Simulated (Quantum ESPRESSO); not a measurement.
# KI (Fm-3m): functionals and potentials for phonons, part 2 of 4

Wanted: the same phonon run on KI (Fm-3m) at several levels.

Quantum ESPRESSO 7.5; DFT LDA, scalar-relativistic, plane waves, PseudoDojo norm-conserving pseudopotentials.

So far. Step 2 (A first look): A gap of 3.6 eV opens on this mesh, so the crystal is taken as an insulator; the start stands at -1.3 GPa. Step 4 (Self-consistent run for the response): The cell stands at -0.0030 GPa, close enough for phonons.

## (5) Zone-centre response

At q = 0 one unit cell holds all displacements; symmetry groups them into irreducible representations that are solved one by one. The response to a field gives ε∞ and the Born charges, which polar modes need.

Input file ph.in:

```
phonons
&inputph
   prefix = 'x'
   outdir = './tmp'
   fildyn = 'g.dyn'
   tr2_ph = 1.0d-18
   epsil = .true.
/
0.000000000000 0.000000000000 0.000000000000
```

Launch:

```bash
$ OMP_NUM_THREADS=1 mpirun -n 4 ph.x -nk 4 -in ph.in > ph.out
```

The program printed:

```text
[banners, grids, parts of the stress and lines that vanish by symmetry left out]
[banner, memory and clock lines left out]
Program PHONON v.7.5

     ./tmp/x.save/

     IMPORTANT: XC functional enforced from input :
     Exchange-correlation= PW
                           (   1   4   0   0   0   0   0)
     Any further DFT definition will be discarded
     Please, verify this is what you really want

     G-vector sticks info

     Reading collected, re-writing distributed wavefunctions in ./tmp/

     Number and degeneracy of irreps per q-point
       N         xq(1)         xq(2)         xq(3)   N irreps
       1   0.000000000   0.000000000   0.000000000       2
        3   3

     Calculation of q =    0.0000000   0.0000000   0.0000000

     phonons

     bravais-lattice index     =            0
     lattice parameter (alat)  =       9.1092  a.u.
     unit-cell volume          =     534.4734 (a.u.)^3
     number of atoms/cell      =            2
     number of atomic types    =            2
     kinetic-energy cut-off    =      72.0000  Ry
     charge density cut-off    =     288.0000  Ry
     convergence threshold     =      1.0E-18
     beta                      =       0.7000
     number of iterations used =            4
     Exchange-correlation= PW
                           (   1   4   0   0   0   0   0)

     celldm(1)=    9.10920  celldm(2)=    0.00000  celldm(3)=    0.00000
     celldm(4)=    0.00000  celldm(5)=    0.00000  celldm(6)=    0.00000

     crystal axes: (cart. coord. in units of alat)
               a(1) = (  0.0000  0.7071  0.7071 )
               a(2) = (  0.7071  0.0000  0.7071 )
               a(3) = (  0.7071  0.7071  0.0000 )

     reciprocal axes: (cart. coord. in units 2 pi/alat)
               b(1) = ( -0.7071  0.7071  0.7071 )
               b(2) = (  0.7071 -0.7071  0.7071 )
               b(3) = (  0.7071  0.7071 -0.7071 )

     Atoms inside the unit cell:

     Cartesian axes

     site n.  atom      mass           positions (alat units)
        1  K      39.0983   tau(    1) = (    0.00000    0.00000    0.00000  )
        2  I     126.9045   tau(    2) = (    0.70711    0.70711    0.70711  )

     Computing dynamical matrix for
                    q = (   0.0000000   0.0000000   0.0000000 )

     49 Sym.Ops. (with q -> -q+G )

     G cutoff =  605.3318  (  44039 G-vectors)     FFT grid: ( 50, 50, 50)
     number of k points=    16
                       cart. coord. in units 2pi/alat
        k(    1) = (   0.0000000   0.0000000   0.0000000), wk =   0.0092593
        k(    2) = (   0.1178511   0.1178511  -0.1178511), wk =   0.0740741
        k(    3) = (   0.2357023   0.2357023  -0.2357023), wk =   0.0740741
        [... further k-points left out ...]

     PseudoPot. # 1 for K  read from file:
     ./pseudo/K.upf
     Pseudo is Norm-conserving + core correction, Zval =  9.0
     Using radial grid of 2170 points,  6 beta functions with:
                l(1) =   0
                l(2) =   0
                l(3) =   1
                l(4) =   1
                l(5) =   2
                l(6) =   2

     PseudoPot. # 2 for I  read from file:
     ./pseudo/I.upf
     Pseudo is Norm-conserving + core correction, Zval =  7.0
     Using radial grid of 1182 points,  6 beta functions with:
                l(1) =   0
                l(2) =   0
                l(3) =   1
                l(4) =   1
                l(5) =   2
                l(6) =   2

     Mode symmetry, O_h (m-3m)  point group:

     Electric field:
     Dielectric constant
     Born effective charges as d Force / d E

     Atomic displacements:
     There are    2 irreducible representations

     Representation     1      3 modes -  To be done

     Representation     2      3 modes -  To be done

     Alpha used in Ewald sum =   2.8000

     Electric Fields Calculation

      iter #   1   av.it.:   7.4
      thresh= 1.000E-02 alpha_mix =  0.700 |ddv_scf|^2 =  1.435E-07

      iter #   2   av.it.:  12.4
      thresh= 3.788E-05 alpha_mix =  0.700 |ddv_scf|^2 =  1.630E-08

      iter #   3   av.it.:  12.2
      thresh= 1.277E-05 alpha_mix =  0.700 |ddv_scf|^2 =  8.024E-11

      iter #   4   av.it.:  12.7
      thresh= 8.958E-07 alpha_mix =  0.700 |ddv_scf|^2 =  1.275E-11

      iter #   5   av.it.:  12.3
      thresh= 3.571E-07 alpha_mix =  0.700 |ddv_scf|^2 =  1.185E-13

      iter #   6   av.it.:  12.3
      thresh= 3.442E-08 alpha_mix =  0.700 |ddv_scf|^2 =  1.726E-16

      iter #   7   av.it.:  12.6
      thresh= 1.314E-09 alpha_mix =  0.700 |ddv_scf|^2 =  9.015E-18

      iter #   8   av.it.:  12.5
      thresh= 3.003E-10 alpha_mix =  0.700 |ddv_scf|^2 =  6.226E-20

     End of electric fields calculation

          Dielectric constant in cartesian axis

          (       3.133808280       0.000000000      -0.000000000 )
          (       0.000000000       3.133808280      -0.000000000 )
          (      -0.000000000      -0.000000000       3.133808280 )

          Effective charges (d Force / dE) in cartesian axis without acoustic sum rule applied (asr)

           atom    1  K     Mean Z*:        1.10579
      Ex  (        1.10579        0.00000        0.00000 )
      Ey  (        0.00000        1.10579       -0.00000 )
      Ez  (       -0.00000        0.00000        1.10579 )
           atom    2  I     Mean Z*:       -1.10982
      Ex  (       -1.10982        0.00000        0.00000 )
      Ey  (        0.00000       -1.10982        0.00000 )
      Ez  (        0.00000        0.00000       -1.10982 )

          Effective charges Sum: Mean:       -0.00403
             -0.00403        0.00000        0.00000
              0.00000       -0.00403        0.00000
              0.00000        0.00000       -0.00403

          Effective charges (d Force / dE) in cartesian axis with asr applied:
           atom    1  K     Mean Z*:        1.10780
      E*x (        1.10780       -0.00000       -0.00000 )
      E*y (       -0.00000        1.10780       -0.00000 )
      E*z (       -0.00000       -0.00000        1.10780 )
           atom    2  I     Mean Z*:       -1.10780
      E*x (       -1.10780        0.00000        0.00000 )
      E*y (        0.00000       -1.10780        0.00000 )
      E*z (        0.00000        0.00000       -1.10780 )

     Representation #   1 modes #   1   2   3

     Self-consistent Calculation

      iter #   1   av.it.:   5.8
      thresh= 1.000E-02 alpha_mix =  0.700 |ddv_scf|^2 =  4.732E-08

      iter #   2   av.it.:  12.6
      thresh= 2.175E-05 alpha_mix =  0.700 |ddv_scf|^2 =  6.275E-09

      iter #   3   av.it.:  12.4
      thresh= 7.922E-06 alpha_mix =  0.700 |ddv_scf|^2 =  6.517E-11

      iter #   4   av.it.:  12.9
      thresh= 8.073E-07 alpha_mix =  0.700 |ddv_scf|^2 =  4.489E-12

      iter #   5   av.it.:  12.8
      thresh= 2.119E-07 alpha_mix =  0.700 |ddv_scf|^2 =  3.032E-14

      iter #   6   av.it.:  12.7
      thresh= 1.741E-08 alpha_mix =  0.700 |ddv_scf|^2 =  2.211E-16

[...]
End of self-consistent calculation

     Convergence has been achieved

     Representation #   2 modes #   4   5   6

     Self-consistent Calculation

[...]
iter #   2   av.it.:  13.3
      thresh= 5.854E-05 alpha_mix =  0.700 |ddv_scf|^2 =  6.559E-08

      iter #   3   av.it.:  12.9
      thresh= 2.561E-05 alpha_mix =  0.700 |ddv_scf|^2 =  4.435E-10

      iter #   4   av.it.:  12.8
      thresh= 2.106E-06 alpha_mix =  0.700 |ddv_scf|^2 =  1.261E-11

      iter #   5   av.it.:  13.0
      thresh= 3.551E-07 alpha_mix =  0.700 |ddv_scf|^2 =  2.848E-13

      iter #   6   av.it.:  12.9
      thresh= 5.337E-08 alpha_mix =  0.700 |ddv_scf|^2 =  7.572E-16

      iter #   7   av.it.:  12.7
      thresh= 2.752E-09 alpha_mix =  0.700 |ddv_scf|^2 =  2.150E-17

      iter #   8   av.it.:  12.9
      thresh= 4.637E-10 alpha_mix =  0.700 |ddv_scf|^2 =  1.706E-20

     End of self-consistent calculation

     Convergence has been achieved

     Number of q in the star =    1
     List of q in the star:
          1   0.000000000   0.000000000   0.000000000

          Dielectric constant in cartesian axis

          (       3.133808280       0.000000000      -0.000000000 )
          (       0.000000000       3.133808280      -0.000000000 )
          (      -0.000000000      -0.000000000       3.133808280 )

          Effective charges (d Force / dE) in cartesian axis without acoustic sum rule applied (asr)

           atom    1  K     Mean Z*:        1.10579
      Ex  (        1.10579        0.00000        0.00000 )
      Ey  (        0.00000        1.10579       -0.00000 )
      Ez  (       -0.00000        0.00000        1.10579 )
           atom    2  I     Mean Z*:       -1.10982
      Ex  (       -1.10982        0.00000        0.00000 )
      Ey  (        0.00000       -1.10982        0.00000 )
      Ez  (        0.00000        0.00000       -1.10982 )

          Effective charges Sum: Mean:       -0.00403
             -0.00403        0.00000        0.00000
              0.00000       -0.00403        0.00000
              0.00000        0.00000       -0.00403

          Effective charges (d Force / dE) in cartesian axis with asr applied:
           atom    1  K     Mean Z*:        1.10780
      E*x (        1.10780       -0.00000       -0.00000 )
      E*y (       -0.00000        1.10780       -0.00000 )
      E*z (       -0.00000       -0.00000        1.10780 )
           atom    2  I     Mean Z*:       -1.10780
      E*x (       -1.10780        0.00000        0.00000 )
      E*y (        0.00000       -1.10780        0.00000 )
      E*z (        0.00000        0.00000       -1.10780 )

     Diagonalizing the dynamical matrix

     q = (    0.000000000   0.000000000   0.000000000 )

 **************************************************************************
     freq (    1) =       0.020157 [THz] =       0.672357 [cm-1]
     freq (    2) =       0.020157 [THz] =       0.672357 [cm-1]
     freq (    3) =       0.020157 [THz] =       0.672357 [cm-1]
     freq (    4) =       3.441371 [THz] =     114.791782 [cm-1]
     freq (    5) =       3.441371 [THz] =     114.791782 [cm-1]
     freq (    6) =       3.441371 [THz] =     114.791782 [cm-1]
 **************************************************************************

     Mode symmetry, O_h (m-3m)  point group:

     freq (   1-   3) =          0.7  [cm-1]   --> T_1u G_15  G_4- I
     freq (   4-   6) =        114.8  [cm-1]   --> T_1u G_15  G_4- I
```

Run time: 3 min. Hardware: 4 MPI ranks of Intel Xeon at 2.70GHz, shared host; 12 min of CPU time.

Numbers from this step:

```yaml
miss_of_the_charge_sum_rule: 0.004030 e
largest_acoustic_frequency_at_the_zone_centre_before_the_sum_rule: 0.67 cm⁻¹
highest_optical_zone_centre_mode_no_lo_to_term: 114.8 cm⁻¹
lowest_optical_zone_centre_mode: 114.8 cm⁻¹
mean_high_frequency_dielectric_constant: 3.134
largest_born_charge_in_size_third_of_the_trace: 1.110 e
```

Born charge (rows field, columns displacement), before the sum rule (e), principal values of the symmetric part by kind of site:

| atom | atoms with these values | low | middle | high | mean |
| --- | --- | --- | --- | --- | --- |
| K1 | 1 | 1.11 | 1.11 | 1.11 | 1.11 |
| I2 | 1 | -1.11 | -1.11 | -1.11 | -1.11 |

In full for K1:

```
1.11 0.00 0.00
0.00 1.11 0.00
0.00 0.00 1.11
```

High-frequency dielectric tensor:

```
3.13 0.00 0.00
0.00 3.13 0.00
0.00 0.00 3.13
```

The acoustic modes at Γ come out as far as 0.7 cm⁻¹ from zero, where they should vanish, a small numerical error; the Born charges miss their sum rule by 0.0040 e, which is good.

## (6) Modes with the sum rule

A rigid shift of the crystal must cost nothing, but grids and finite bases break this; the acoustic sum rule is imposed before the matrix is diagonalised again. With Born charges the intensities follow, and the static dielectric tensor.

Input file dynmat.in:

```
&input
   fildyn = 'g.dyn'
   asr = 'simple'
   fileig = 'dynmat.eig'
   lperm = .true.
/
```

Launch:

```bash
$ dynmat.x -in dynmat.in > dynmat.out
```

The program printed:

```text
[banner, memory and clock lines left out]
Program DYNMAT v.7.5

     Reading Dynamical Matrix from file g.dyn
     ...Force constants read
     ...epsilon and Z* read
     A direction for q was not specified:TO-LO splitting will be absent

     Polarizability (A^3 units)
     multiply by 0.584362 for Clausius-Mossotti correction
        13.448536    0.000000   -0.000000
         0.000000   13.448536   -0.000000
        -0.000000   -0.000000   13.448536

     IR activities are in (D/A)^2/amu units

# mode   [cm-1]    [THz]      IR
    1     -0.00   -0.0000    0.0000
    2     -0.00   -0.0000    0.0000
    3     -0.00   -0.0000    0.0000
    4    114.79    3.4412    0.9473
    5    114.79    3.4412    0.9473
    6    114.79    3.4412    0.9473

Electronic dielectric permittivity tensor (relative, adimensional)
         3.133808    0.000000   -0.000000
         0.000000    3.133808   -0.000000
        -0.000000   -0.000000    3.133808

 ... with zone-center polar mode contributions
         5.069900    0.000000    0.000000
         0.000000    5.069900    0.000000
         0.000000    0.000000    5.069900
```

Elapsed: 0.72 s, on 1 thread.

This step gave:

| Quantity | Value |
| --- | --- |
| mean static dielectric constant | 5.070 |

Unit eigenvectors of the mass-weighted matrix after the sum rule; no LO-TO term. Modes at Γ, with each element's share of the kinetic energy:

| mode | frequency (cm⁻¹) | symmetry | K % | I % |
| --- | --- | --- | --- | --- |
| 1 | 0.0 | acoustic | 24 | 76 |
| 2 | 0.0 | acoustic | 24 | 76 |
| 3 | 0.0 | acoustic | 24 | 76 |
| 4 | 114.8 | T1u | 76 | 24 |
| 5 | 114.8 | T1u | 76 | 24 |
| 6 | 114.8 | T1u | 76 | 24 |

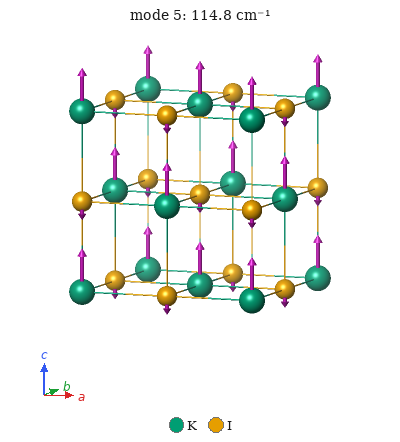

Displacement patterns of mode 5 at Γ; arrows are exaggerated. Some periodic images of atoms are drawn too.

Degenerate modes summed, no LO-TO term. Infrared lines, with heights relative to the strongest:

| position (cm⁻¹) | lines merged | label | IR intensity, relative |
| --- | --- | --- | --- |
| 115 | 3 | T1u | 100 |

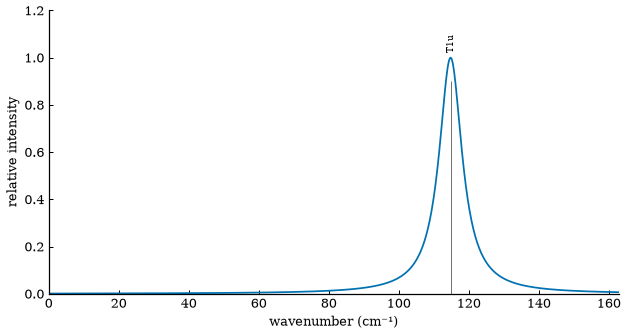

The infrared spectrum, broadened with Lorentzians of width 8 cm⁻¹; bars mark the lines.

Static dielectric tensor (ions relaxed, fixed cell):

```
5.07 0.00 0.00
0.00 5.07 0.00
0.00 0.00 5.07
```

The rule moves no optical mode by more than 0.1 cm⁻¹.

## (7) The LO-TO splitting (1 0 0)

A longitudinal polar mode sets up a macroscopic field that stiffens it; the term hangs on the direction from which q goes to zero.

Input file dynmat.in:

```
&input
   fildyn = 'g.dyn'
   asr = 'simple'
   fileig = 'dynmat.eig'
   q(1) = 1.0
   q(2) = 0.0
   q(3) = 0.0
/
```

Launch:

```bash
$ dynmat.x -in dynmat.in > dynmat.out
```

The program printed:

```text
[banner, memory and clock lines left out]
Program DYNMAT v.7.5

     Reading Dynamical Matrix from file g.dyn
     ...Force constants read
     ...epsilon and Z* read

     Polarizability (A^3 units)
     multiply by 0.584362 for Clausius-Mossotti correction
        13.448536    0.000000   -0.000000
         0.000000   13.448536   -0.000000
        -0.000000   -0.000000   13.448536

     IR activities are in (D/A)^2/amu units

# mode   [cm-1]    [THz]      IR
    1     -0.00   -0.0000    0.0000
    2     -0.00   -0.0000    0.0000
    3      0.00    0.0000    0.0000
    4    114.79    3.4412    0.9473
    5    114.79    3.4412    0.9473
    6    146.00    4.3769    0.9473
```

Wall time 0.68 s (1 thread).

Read from the output:

* highest mode moved by the LO-TO term: 146 cm⁻¹

Zone-centre frequencies as printed; negative means imaginary. Modes:

| mode | frequency (cm⁻¹) |
| --- | --- |
| 1 | 0 |
| 2 | 0 |
| 3 | 0 |
| 4 | 114.8 |
| 5 | 114.8 |
| 6 | 146 |

The field moves one mode, from 115 to 146 cm⁻¹; the others stay.

## (8) Relaxing the cell and atoms, PBE, PseudoDojo NC

Each level has its own equilibrium cell, and frequencies belong to that cell.

The potential files change with the level, under the same file names as before.

This step: DFT PBE, scalar-relativistic, plane waves, PseudoDojo norm-conserving pseudopotentials (Quantum ESPRESSO 7.5).

Input file relax.in:

```
&control
   calculation = 'vc-relax'
   prefix = 'x'
   outdir = './tmp'
   pseudo_dir = './pseudo'
   tprnfor = .true.
   tstress = .true.
   forc_conv_thr = 2.0d-05
   etot_conv_thr = 1.0d-07
   nstep = 40
/
&system
   ibrav = 0
   nat = 2
   ntyp = 2
   ecutwfc = 89
   occupations = 'fixed'
   nbnd = 10
/
&electrons
   conv_thr = 1.0d-11
   mixing_beta = 0.7
   electron_maxstep = 100
/
&ions
/
&cell
   press_conv_thr = 0.2
/
ATOMIC_SPECIES
 K      39.0983  K.upf
 I     126.9045  I.upf
CELL_PARAMETERS angstrom
     0.000000000    3.408525058    3.408525058
     3.408525058    0.000000000    3.408525058
     3.408525058    3.408525058    0.000000000
ATOMIC_POSITIONS crystal
 K      0.000000000   0.000000000   0.000000000
 I      0.500000000   0.500000000   0.500000000
K_POINTS automatic
 6 6 6 0 0 0
```

Launch:

```bash
$ OMP_NUM_THREADS=1 mpirun -n 4 pw.x -nk 4 -in relax.in > relax.out
```

The program printed:

```text
[banners, grids, parts of the stress and lines that vanish by symmetry left out]
[banner, memory and clock lines left out]
Program PWSCF v.7.5

[...]
kinetic-energy cutoff     =      89.0000  Ry
     charge density cutoff     =     356.0000  Ry
     scf convergence threshold =      1.0E-11
[...]
energy convergence thresh.=      1.0E-07
     force convergence thresh. =      2.0E-05
     press convergence thresh. =      2.0E-01
     Exchange-correlation= PBE
                           (   1   4   3   4   0   0   0)
[...]
48 Sym. Ops., with inversion, found
[...]
number of k points=    16
[...]
End of self-consistent calculation
[...]
highest occupied, lowest unoccupied level (ev):     2.1861    6.4142
!    total energy              =     -86.20089199 Ry
[...]
convergence has been achieved in   9 iterations
[...]
scf convergence threshold =      1.0E-13
[...]
press convergence thresh. =      2.0E-01
     Exchange-correlation= PBE
                           (   1   4   3   4   0   0   0)
[...]
48 Sym. Ops., with inversion, found
[...]
number of k points=    16
[...]
c_bands:  1 eigenvalues not converged
     c_bands:  1 eigenvalues not converged
     c_bands:  1 eigenvalues not converged
[...]
End of self-consistent calculation
[...]
highest occupied, lowest unoccupied level (ev):     1.0525    4.9034
!    total energy              =     -86.20723713 Ry
[...]
convergence has been achieved in  11 iterations
[...]
atom    1 type  1   force =    -0.00000000   -0.00000000    0.00000000
     atom    2 type  2   force =     0.00000000    0.00000000   -0.00000000
     Total force =     0.000000     Total SCF correction =     0.000000
[...]
total   stress  (Ry/bohr**3)                   (kbar)     P=       -0.01
[...]
XML data file, charge density, pseudopotentials, collected wavefunctions
```

It took 2.4 min on 4 MPI ranks; 9.6 min of CPU time.

Step by step:

| step | energy less that of the first step (eV) | largest force (eV/Å) | pressure (GPa) | volume (Å³) |
| --- | --- | --- | --- | --- |
| 1 | 0.0000 | 0.0000 | 2.40 | 79.20 |
| 2 | -0.0138 | 0.0000 | 2.15 | 80.17 |
| 3 | -0.0274 | 0.0000 | 1.89 | 81.25 |
| 4 | -0.0448 | 0.0000 | 1.52 | 82.89 |
| 5 | -0.0646 | 0.0000 | 1.03 | 85.39 |
| 6 | -0.0818 | 0.0000 | 0.42 | 89.23 |
| 7 | -0.0860 | 0.0000 | 0.06 | 92.10 |
| 8 | -0.0860 | 0.0000 | 0.00 | 92.54 |
| 9 | -0.0860 | 0.0000 | 0.00 | 92.57 |
| 10 | -0.0863 | 0.0000 | 0.00 | 92.57 |

| conventional cell, symmetrised | before | after | change |
| --- | --- | --- | --- |
| a (Å) | 6.817 | 7.181 | +5.3 % |
| b (Å) | 6.817 | 7.181 | +5.3 % |
| c (Å) | 6.817 | 7.181 | +5.3 % |
| volume (Å³/atom) | 39.60 | 46.28 | +16.9 % |

Final coordinates:

```
K I
1.0
     0.00000    3.59039    3.59039
     3.59039    0.00000    3.59039
     3.59039    3.59039    0.00000
K I
1 1
Cartesian
  0.0000 0.0000 0.0000
  3.5904 3.5904 3.5904
```

This step gave:

```yaml
volume_per_atom: 46.28 Å³
pressure: -0.001 GPa
gap_on_the_k_mesh: 3.851 eV
```

The volume changes by +16.9 % from the cell with which this run began.

[end of part 2 of 4]

[Host names and launcher messages were left out of these logs when they were recorded.]

[Logs are printed without paths, hosts, clocks, repeated set-up lines and the standing remarks that a program may print on its own settings, such as how far it seeks lower states.]

[Hosts, paths, dates, database ids (printed as entryN), source tags and the programs' standing remarks are cut or masked in the printed files.]
